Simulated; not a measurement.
**Si8C9O: single-point calculation**

Si8C9O (slab, 18 atoms in the cell), computed with DFT PBE, scalar-relativistic, plane waves, PAW, PAW set soft_1, no spin polarisation.

The structure derives from an entry of the Crystallography Open Database. Figures and captions count atoms from 1; the log counts them from 0 in places.

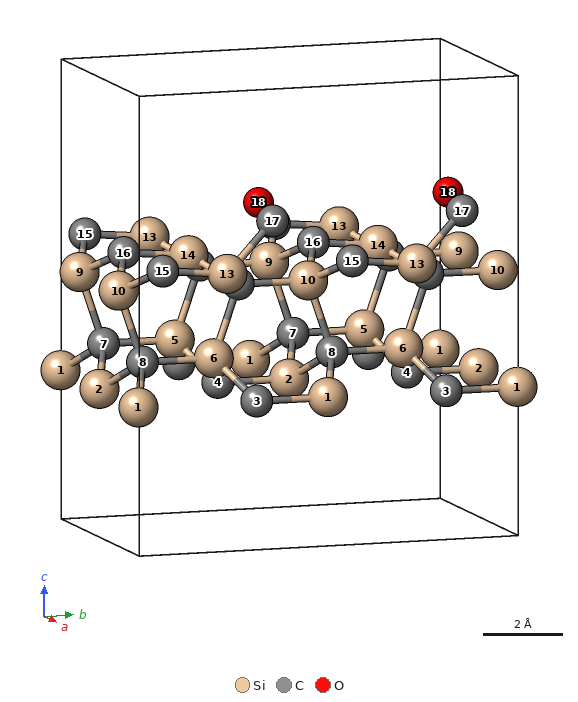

Figure 1. The structure (ball-and-stick view of the 1 × 2 repeat of the cell, with the vacuum cut short, seen slightly off an axis; atoms are numbered from 1 in the order of the input). An atom can appear more than once, as a periodic image.

## Key numbers

```json
{"quantity": "outcome", "value": "converged"}
{"quantity": "electrons treated", "value": "74"}
{"quantity": "free energy", "value": "−7901.1314 eV"}
{"quantity": "work function, top face", "value": "4.64 eV"}
{"quantity": "work function, bottom face", "value": "5.09 eV"}
{"quantity": "Fermi energy", "value": "−0.850 eV"}
{"quantity": "gap on the k-point mesh", "value": "0.44 eV"}
{"quantity": "work function (upper face)", "value": "4.64 eV"}
{"quantity": "largest force (length of the vector)", "value": "6.348 eV/Å"}
{"quantity": "hardware", "value": "1 thread of Intel Xeon (Sapphire Rapids), 32 GiB of memory available, shared host"}
{"quantity": "wall time", "value": "73 s"}
{"quantity": "peak memory", "value": "0.89 GiB"}
```

## Input
```yaml
crystal:
  lattice:
    - [6.1840294415, 0.0, 0.0]
    - [0.0, 5.0738209075, 0.0]
    - [0.0, 0.0, 21.4686852809]
  atoms:
    - { symbol: Si, position: [0.0, 0.9954360492, 0.1863178834] }
    - { symbol: Si, position: [0.5, 0.9954360492, 0.1863178834] }
    - { symbol: C, position: [0.0, 0.6195639508, 0.1863178834] }
    - { symbol: C, position: [0.5, 0.6195639508, 0.1863178834] }
    - { symbol: Si, position: [0.25, 0.4954360492, 0.2278941492] }
    - { symbol: Si, position: [0.75, 0.4954360492, 0.2278941492] }
    - { symbol: C, position: [0.25, 0.1195639508, 0.2278941492] }
    - { symbol: C, position: [0.75, 0.1195639508, 0.2278941492] }
    - { symbol: Si, position: [0.25, 0.9936728878, 0.3150105301] }
    - { symbol: Si, position: [0.75, 0.9936728878, 0.3150105301] }
    - { symbol: C, position: [0.25, 0.6250368238, 0.3153399377] }
    - { symbol: C, position: [0.75, 0.6250368238, 0.3153399377] }
    - { symbol: Si, position: [0.0, 0.4650509809, 0.3404703165] }
    - { symbol: Si, position: [0.5, 0.4650509809, 0.3404703165] }
    - { symbol: C, position: [0.0, 0.1238203066, 0.3478874082] }
    - { symbol: C, position: [0.5, 0.1238203066, 0.3478874082] }
    - { symbol: C, position: [0.9166666667, 0.7379693704, 0.3967958526] }
    - { symbol: O, position: [0.7354783381, 0.7379693704, 0.4107804115] }
basis:
  ecutwfc: 420
kpoints:
  mp_grid: { grid: [5, 5, 1] }
hamiltonian:
  xc: pbe
  pseudopotentials: { kind: paw, paw: { folder: soft_1 } }
scf:
  occupations: { method: gaussian, width: 0.05 }
output:
  forces: true
  eigenvalues: true
  write_density: true
  write_potential: true
  elf: true
  volumetric_format: npy
efield:
  axis: 3
  dipole_correction: true
  ramp_width: 0.04
```

Launch command:
```bash
dft run input.yaml --threads 1 --pin off --max-ram 3072MiB --backend cpu --events-out ev --progress --plain --runs-dir out
```

## Output
```
Engine: dft, x86_64-unknown-linux-gnu
Pseudopotentials: kind: paw
Pseudopotential: Si, paw, valence charge 4, recommended cutoff 420 eV (normal), [file]
Pseudopotential: C, paw, valence charge 4, recommended cutoff 420 eV (normal), [file]
Pseudopotential: O, paw, valence charge 6, recommended cutoff 420 eV (normal), [file]
Functional definition: PBE
  parameter kappa = 0.804
  parameter beta = 0.06672455060314922
  exchange = pbe_x(kappa = kappa, mu = beta*pi^2/3)
  correlation = pbe_c(beta = beta)
Crystal: 18 atoms, lattice volume = 673.616 Å³
Basis set: ecut = 420 eV, 13239 PW (Γ), exchange–correlation on 90×72×288 points (8 copies of the dense FFT grid, shifted against one another)
Bands: 55, of which v1, the nominal top of the filled ones, is band 37 counted from 1 (36 counted from 0)
Symmetry: 1 space group operations
Space group: P1 (ITA 1), of the structure as read, at distance tolerance 8.8e-5 Å
k-points: 13 of 25 (time reversal used)
Non-local potential: Si, projectors of the file, l = 0: 2, l = 1: 2, l = 2: 1
Non-local potential: C, projectors of the file, l = 0: 2, l = 1: 2, l = 2: 1
Non-local potential: O, projectors of the file, l = 0: 2, l = 1: 2, l = 2: 1
PAW form: soft (Blöchl's): semilocal exchange-correlation on the pseudo side does not see the compensation charge
PAW one-centre angular grid: Si, 110 points (default); XC on 64 Gauss nodes
PAW one-centre angular grid: C, 110 points (default); XC on 64 Gauss nodes
PAW one-centre angular grid: O, 110 points (default); XC on 64 Gauss nodes
Initial density: superposition of atomic densities (neutral atoms: chi_scale 0, normalization atom)
Initial wavefunctions: pseudopotential atomic-orbital guess
Functional: x = pbe(κ = 0.804, μ = 0.2195149727645171), c = pbe(β = 0.06672455060314922)
SCF iter   1: F=—  HF=-7919.669794 eV  |F-HF|=—  |Δ(HF+E_count)|=         —  Δρ=8.22e-2  dr2=6.64e1  ethr=3.10e-3  p=0.000 e·Å  D=1.19e-8 V/Å  ΔV_dip=-0.00 eV  dr2_dipole=2.39e-2  V_vac-E_F(+/−)=8.08/8.08 eV  ⟨swp⟩=9.4  Hψ=4612  notcnv=0  defer=63
efield: sawtooth ramp at fractional position 0.7785 (placed from the atoms, in the widest stretch of the axis that holds none; the zero of the levels goes with the place), width 0.0400; the density the first Hamiltonian is built on has a dipole p = 0.000 e·Å; the dipole correction subtracts the counter field D = 1.19e-8 V/Å, which shifts the + side's vacuum level by -0.00 eV against the − side's; the planar-averaged density in the ramp window peaks in size at 1.7e-7 e/Å³
preconditioner: auto → Resta (q_TF=auto, 1.888 Å⁻¹)  ε∞=2.1  [insulator: Δε(μ)=2.512 eV  Ē_g=11.726 eV  σ=0.050 eV  W_gap=1.00  n_scr=80 (ndim 8)  ℏωp=12.1 eV  f_vac=0.623  D(μ)=0.00/eV (n_scr^D=0)  ε∞_Penn≈2.1  vacuum switching on, ρ_ref=1.0e-2 e/Å³]
SCF iter   2: F=—  HF=-7903.063496 eV  |F-HF|=—  |Δ(HF+E_count)|=    1.66e1  Δρ=3.61e-2  dr2=1.17e1  ethr=3.10e-3  p=-0.100 e·Å  D=-2.70e-2 V/Å  ΔV_dip=0.58 eV  dr2_dipole=2.54e-1  V_vac-E_F(+/−)=5.46/4.88 eV  ⟨swp⟩=4.5  Hψ=1980  notcnv=0  defer=180
SCF iter   3: F=—  HF=-7901.639064 eV  |F-HF|=—  |Δ(HF+E_count)|=    1.42e0  Δρ=1.62e-2  dr2=2.76e0  ethr=3.10e-3  p=0.154 e·Å  D=4.12e-2 V/Å  ΔV_dip=-0.89 eV  dr2_dipole=1.00e-1  V_vac-E_F(+/−)=5.14/6.02 eV  ⟨swp⟩=4.7  Hψ=1383  notcnv=0  defer=167
SCF iter   4: F=—  HF=-7901.189679 eV  |F-HF|=—  |Δ(HF+E_count)|=   4.49e-1  Δρ=7.69e-3  dr2=4.70e-1  ethr=3.10e-3  p=0.008 e·Å  D=2.25e-3 V/Å  ΔV_dip=-0.05 eV  dr2_dipole=3.78e-2  V_vac-E_F(+/−)=5.12/5.17 eV  ⟨swp⟩=2.7  Hψ=833  notcnv=0  defer=167
SCF iter   5: F=—  HF=-7901.214156 eV  |F-HF|=—  |Δ(HF+E_count)|=   2.45e-2  Δρ=5.18e-3  dr2=8.46e-1  ethr=6.36e-4  p=0.170 e·Å  D=4.56e-2 V/Å  ΔV_dip=-0.98 eV  dr2_dipole=2.25e-1  V_vac-E_F(+/−)=4.44/5.42 eV  ⟨swp⟩=3.9  Hψ=1324  notcnv=0  defer=167
SCF iter   6: F=—  HF=-7901.131548 eV  |F-HF|=—  |Δ(HF+E_count)|=   8.26e-2  Δρ=1.36e-3  dr2=2.73e-2  ethr=6.36e-4  p=0.056 e·Å  D=1.51e-2 V/Å  ΔV_dip=-0.32 eV  dr2_dipole=5.17e-3  V_vac-E_F(+/−)=4.70/5.02 eV  ⟨swp⟩=3.1  Hψ=848  notcnv=0  defer=167
SCF iter   7: F=—  HF=-7901.130521 eV  |F-HF|=—  |Δ(HF+E_count)|=   1.03e-3  Δρ=5.80e-4  dr2=2.28e-3  ethr=3.69e-5  p=0.072 e·Å  D=1.95e-2 V/Å  ΔV_dip=-0.42 eV  dr2_dipole=1.65e-4  V_vac-E_F(+/−)=4.67/5.08 eV  ⟨swp⟩=2.5  Hψ=1204  notcnv=0  defer=167
SCF iter   8: F=—  HF=-7901.131199 eV  |F-HF|=—  |Δ(HF+E_count)|=   6.79e-4  Δρ=2.40e-4  dr2=5.72e-4  ethr=3.08e-6  p=0.079 e·Å  D=2.11e-2 V/Å  ΔV_dip=-0.45 eV  dr2_dipole=4.57e-5  V_vac-E_F(+/−)=4.65/5.10 eV  ⟨swp⟩=2.8  Hψ=993  notcnv=0  defer=167
SCF iter   9: F=—  HF=-7901.131337 eV  |F-HF|=—  |Δ(HF+E_count)|=   1.37e-4  Δρ=1.14e-4  dr2=1.20e-4  ethr=7.73e-7  p=0.077 e·Å  D=2.08e-2 V/Å  ΔV_dip=-0.45 eV  dr2_dipole=5.17e-8  V_vac-E_F(+/−)=4.65/5.09 eV  ⟨swp⟩=2.4  Hψ=941  notcnv=0  defer=167
SCF iter  10: F=—  HF=-7901.131351 eV  |F-HF|=—  |Δ(HF+E_count)|=   1.39e-5  Δρ=3.79e-5  dr2=1.23e-5  ethr=1.63e-7  p=0.077 e·Å  D=2.07e-2 V/Å  ΔV_dip=-0.44 eV  dr2_dipole=6.63e-7  V_vac-E_F(+/−)=4.64/5.09 eV  ⟨swp⟩=2.0  Hψ=944  notcnv=0  defer=167
SCF iter  11: F=—  HF=-7901.131368 eV  |F-HF|=—  |Δ(HF+E_count)|=   1.78e-5  Δρ=1.49e-5  dr2=2.16e-6  ethr=1.66e-8  p=0.078 e·Å  D=2.08e-2 V/Å  ΔV_dip=-0.45 eV  dr2_dipole=1.05e-7  V_vac-E_F(+/−)=4.64/5.09 eV  ⟨swp⟩=2.1  Hψ=1017  notcnv=0  defer=167
SCF iter  12: F=—  HF=-7901.131369 eV  |F-HF|=—  |Δ(HF+E_count)|=   5.74e-7  Δρ=7.29e-6  dr2=4.88e-7  ethr=2.91e-9  p=0.077 e·Å  D=2.08e-2 V/Å  ΔV_dip=-0.45 eV  dr2_dipole=4.63e-9  V_vac-E_F(+/−)=4.64/5.09 eV  ⟨swp⟩=2.3  Hψ=941  notcnv=0  defer=167
SCF iter  13: F=-7901.131369 eV  HF=-7901.131369 eV  |F-HF|=1.57e-8  |Δ(HF+E_count)|=   1.02e-7  Δρ=2.19e-6  dr2=2.81e-8  ethr=1.35e-10  p=0.077 e·Å  D=2.08e-2 V/Å  ΔV_dip=-0.45 eV  dr2_dipole=4.20e-13  V_vac-E_F(+/−)=4.64/5.09 eV  ⟨swp⟩=33.5  Hψ=9724  notcnv=0
SCF 1 converged in 13 iterations: F = -7901.131369 eV  dr2 = 2.81e-8
  greatest PAW one-centre occupation: 0.890 electrons in one spin orbital (limit 2), on the O atom at site 17 (counted from 0), in its partial waves of l = 0
```

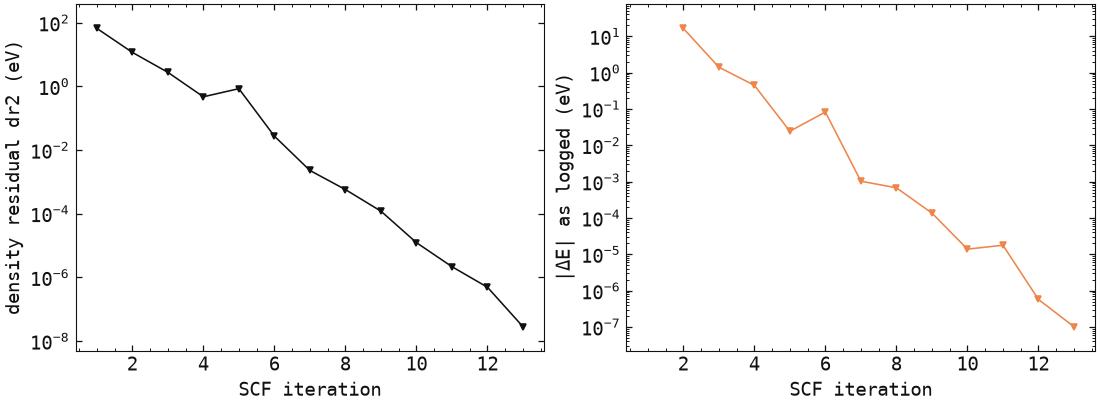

Figure 2. Convergence of the self-consistent field: density residual dr2 and size of the energy change against the SCF iteration. The residual falls almost steadily, with no more than small rises.

```
SCF converged after 13 iterations
Free energy (F): -7901.131369 eV
Harris-Foulkes:  -7901.131369 eV  (|F-HF|=1.57e-8)
Internal energy: -7901.131369 eV  (E = F + TS)
E sigma→0 (E₀):  -7901.131369 eV
Fermi energy:    -0.849620 eV
Dipole field:    D = 0.020804 V/Å  (p = 0.077445 e·Å, saw-weighted, corrected)
Work function:   Φ+ = 4.6423 eV   Φ− = 5.0889 eV
Levels:          The Fermi level and band energies are counted from a zero that moves with the ramp; work functions are not
--- Per-component energies (eV) ---
  E_band       = -571.398847
  E_kinetic    = 1296.731229
  E_local      = -31571.725875  (includes V_loc(G=0)·N_el)
  E_nonlocal   = 444.319037
  E_hartree    = 15192.462487
  E_xc         = -951.476687
  E_vxc        = -1001.587266  (∫ρ·V_xc dr)
  E_paw        = -5154.185344  (= ΣΔE_a)
  E_vpaw       = -124.445994  (= ΣTr[D̂ρ^β])
  E_aug_tail   = 0.001219  (compensation charges beyond the density's cutoff)
  E_efield     = 0.000806  (sawtooth field / dipole correction)
  E_vefield    = 0.387371  (∫n·V_field dr)
  E_ewald      = 12842.741759
  E_smearing   = -0.000000  (= −TS)
  E_closure    = 0.000000  (closes the sum)
  Σ components = -7901.131369   (vs F -7901.131369, Δ=0.00e0)
--- Forces (eV/Å), atoms counted from 1 ---
  atom   1  Si    -0.06104897    -2.24944944     2.05846360
  atom   2  Si     0.05090276    -2.19791329     1.97690810
  atom   3  C      0.11152125     1.30417606     1.40985122
  atom   4  C     -0.04521186     1.30723768     1.32630856
  atom   5  Si     0.19214935     0.88718420    -2.60368552
  atom   6  Si    -0.12327591     0.82099740    -2.62149427
  atom   7  C     -0.01244294     0.22487297    -0.81756210
  atom   8  C      0.03641439     0.17115250    -0.88034617
  atom   9  Si     0.38013975    -0.20538687    -0.69291627
  atom  10  Si    -0.66042629     0.52546546    -1.96728777
  atom  11  C      0.32773866    -0.47134292    -0.79392086
  atom  12  C     -0.37434289    -1.26768344    -5.05566737
  atom  13  Si     1.17391189     0.81930236     0.53801046
  atom  14  Si    -0.15608864    -0.02524701    -0.13887882
  atom  15  C     -0.03546331    -1.43235234     0.57963305
  atom  16  C      0.04005750     0.10489001    -0.02967055
  atom  17  C      0.68548563     0.41802485     1.68309280
  atom  18  O     -1.53004123     1.26613363     6.02918849
  max |Σ_I F_I| component: 6.18e-5 eV/Å
--- Band table (eV; the first three rows and the last of 13) ---
  k-point 0: bands = ["-25.3503", "-16.6061", "-14.5610", "-14.0554", "-13.3679", "-13.1403", "-12.1764", "-11.5702", "-11.3435", "-10.9872", "-10.4035", "-9.6022", "-8.9505", "-8.5643", "-8.1797", "-7.8901", "-7.5508", "-7.4390", "-6.9826", "-6.5389", "-6.2119", "-5.7167", "-5.4577", "-5.1158", "-4.9069", "-4.5907", "-4.1216", "-3.9053", "-3.2568", "-2.9049", "-2.7972", "-2.6430", "-2.2966", "-2.1913", "-1.7823", "-1.2322", "-1.0915", "-0.6292", "0.3247", "0.6139", "1.1131", "1.7321", "2.4390", "2.8080", "2.9792", "3.2357", "3.3809", "3.7499", "4.0133", "4.3192", "4.4485", "4.5834", "4.9870", "5.0248", "5.2422"]
  k-point 1: bands = ["-25.3494", "-16.4308", "-14.4558", "-13.9413", "-13.7524", "-13.2033", "-12.3093", "-11.8962", "-11.4656", "-11.2320", "-9.8764", "-9.4980", "-9.1010", "-8.7409", "-8.2084", "-8.0382", "-7.8240", "-7.1499", "-6.9397", "-6.0999", "-5.7971", "-5.5241", "-5.3228", "-4.7949", "-4.7480", "-4.3587", "-3.7568", "-3.5550", "-3.3011", "-3.1813", "-3.0181", "-2.9000", "-2.4908", "-2.2639", "-1.6820", "-1.4306", "-1.1956", "-0.4192", "0.2298", "0.3106", "1.0325", "1.6413", "2.4377", "2.7980", "2.9476", "3.2598", "3.6004", "3.7121", "3.9292", "4.2967", "4.4555", "4.5804", "4.7299", "4.9380", "5.4362"]
  k-point 2: bands = ["-25.3478", "-15.9388", "-14.9749", "-13.8359", "-13.5905", "-12.8646", "-12.8250", "-12.5918", "-11.8149", "-11.2361", "-9.8679", "-9.4658", "-8.9668", "-8.7608", "-8.4543", "-8.2072", "-7.6976", "-7.1657", "-6.5258", "-5.5704", "-4.9608", "-4.8302", "-4.6541", "-4.5651", "-4.4432", "-4.2443", "-3.7903", "-3.7259", "-3.6859", "-3.2050", "-3.1416", "-2.7975", "-2.7348", "-2.4002", "-1.8270", "-1.5272", "-1.1722", "-0.4647", "-0.0416", "0.1980", "0.7998", "1.6370", "2.3170", "2.5176", "2.9842", "3.3244", "3.4527", "3.7870", "4.0270", "4.2056", "4.3624", "4.5218", "4.7871", "5.0230", "5.1955"]
  k-point 12: bands = ["-25.3491", "-15.9875", "-15.3046", "-13.9581", "-13.4394", "-13.3396", "-12.8308", "-11.5898", "-11.4093", "-11.2095", "-9.7457", "-9.3816", "-8.6468", "-8.2373", "-7.9315", "-7.5662", "-7.4543", "-6.9201", "-6.7505", "-6.4836", "-6.0805", "-5.9549", "-5.3714", "-5.1597", "-4.9442", "-4.4932", "-4.4264", "-4.0994", "-3.7408", "-3.5568", "-3.1724", "-3.0014", "-2.6515", "-2.2523", "-1.9249", "-1.4498", "-1.1584", "-0.1194", "0.2898", "0.4416", "1.0231", "1.5535", "2.6741", "3.0091", "3.5982", "3.7474", "4.2855", "4.4087", "4.5155", "4.6094", "4.7552", "4.8975", "5.1017", "5.2438", "5.2999"]
```

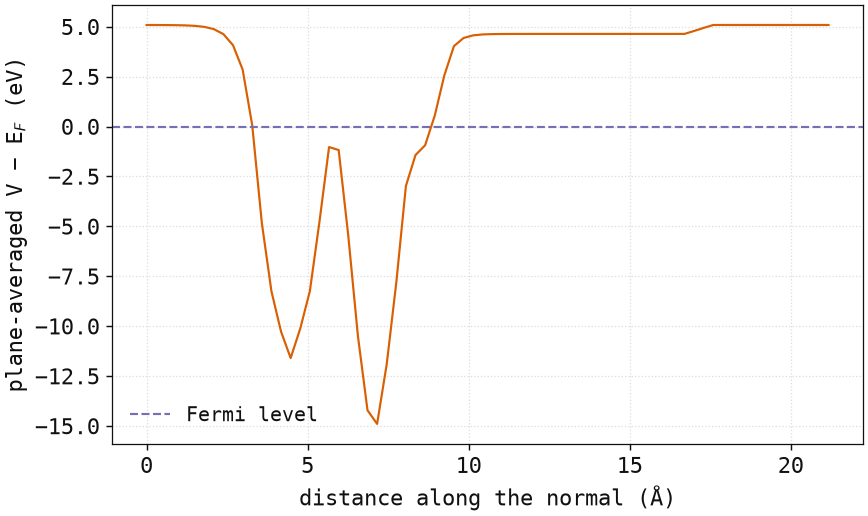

Figure 3. Plane average of the electrostatic potential energy of an electron across the cell, from the Fermi level. The vacuum level lies 4.64 eV above the Fermi level on the upper side and 5.09 eV on the lower.

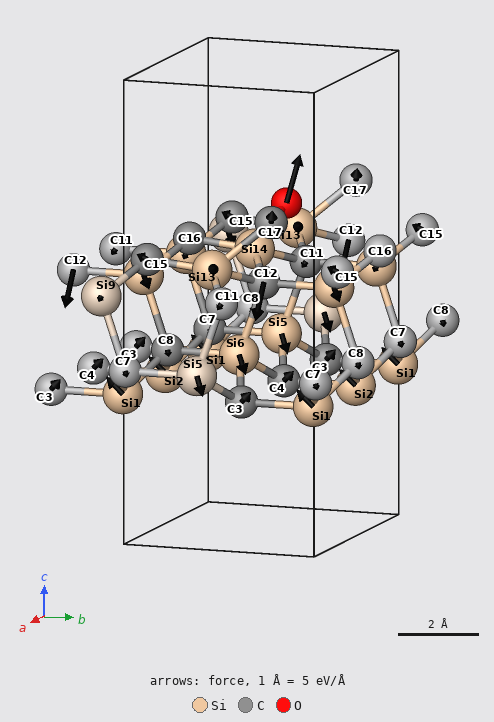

Figure 4. Forces on the atoms as black arrows (ball-and-stick view of the cell of the calculation, with the vacuum cut short, seen slightly off an axis; neighbours outside the cell are drawn fainter; atoms are numbered from 1 in the order of the input); the smallest are left out. The largest act on O18 (6.35 eV/Å); C12 (5.23 eV/Å); Si1 (3.05 eV/Å); Si2 (2.96 eV/Å), among others. The geometry is not a stationary point of this energy.

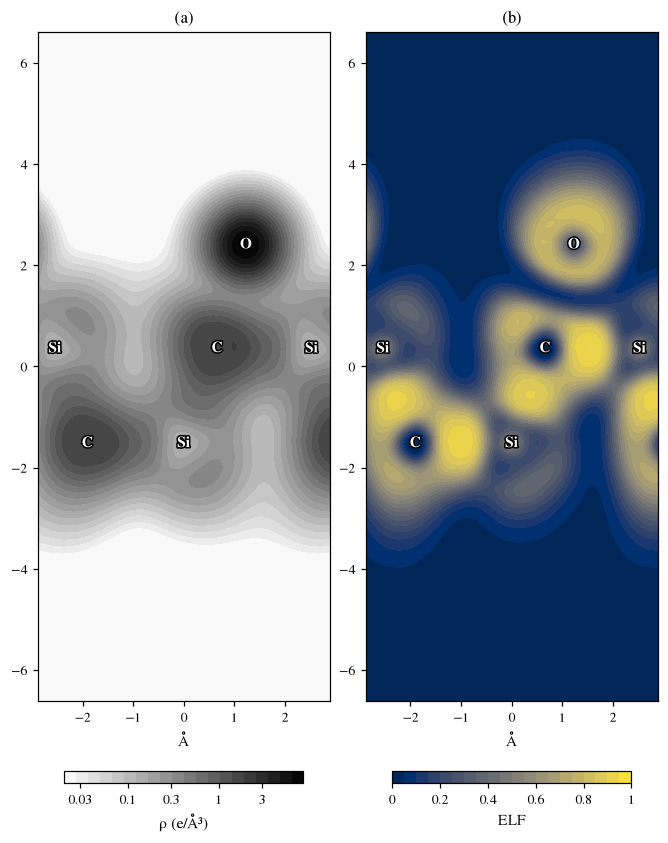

Figure 5. (a) valence electron density; (b) ELF on the (100) plane of the calculation cell, a cut from vacuum to vacuum. Si–C (1.87 Å): the density is about 0.93 e/Å³ at the midpoint; the ELF peaks at about 0.95 between the atoms, as expected for localised, shared-pair bonding. Si–C (1.99 Å): ρ is about 0.75 e/Å³ halfway; the ELF peaks at about 0.90 between the atoms, which marks localised, shared-pair bonding. The density dies away to nearly zero in the vacuum. In a PAW calculation such maps are meaningful between the atoms, not at the nuclei.
